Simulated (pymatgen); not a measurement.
# TiRuSi: powder lines when the lattice is scaled

TiRuSi, orthorhombic, space group Ima2 (No. 46), a = 7.035 Å, b = 11.192 Å and c = 6.473 Å. Kinematic patterns for Cu Kα₁ radiation (1.5406 Å), computed for this cell and for copies with all axes scaled by −2.0 % and +1.0 %.

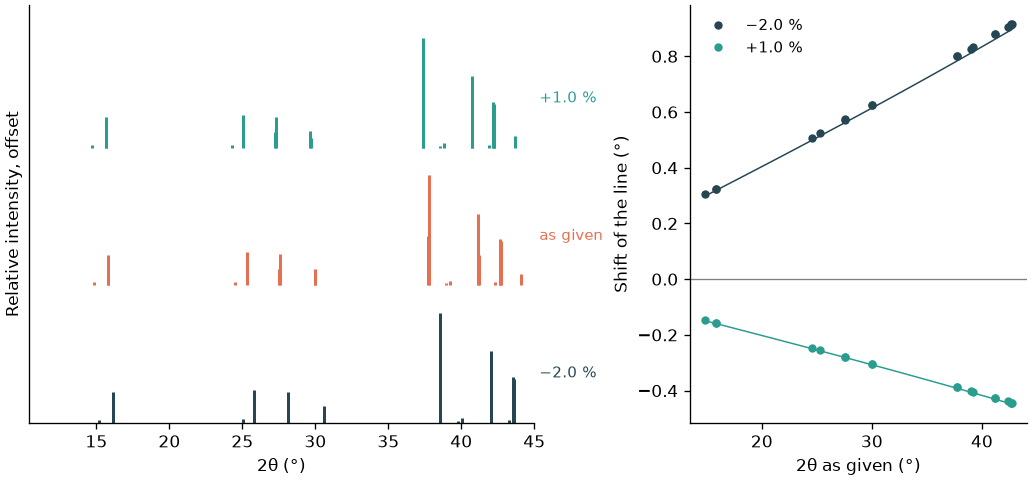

When every axis shrinks by 2.0 %, (110) at 14.86° moves by 0.30° and (051) at 42.71° by 0.92°. Differentiating Bragg's law gives Δ(2θ) = −2 tan θ · Δd/d (the curves on the right), so the same strain shifts lines at high angles most. That's why lattice constants are best taken from them.

What the underlying runs cost (pymatgen, X-ray powder pattern, TiSiRu): 3 runs, 1.1 s each, on 1 thread of Arm Neoverse V2, shared host.
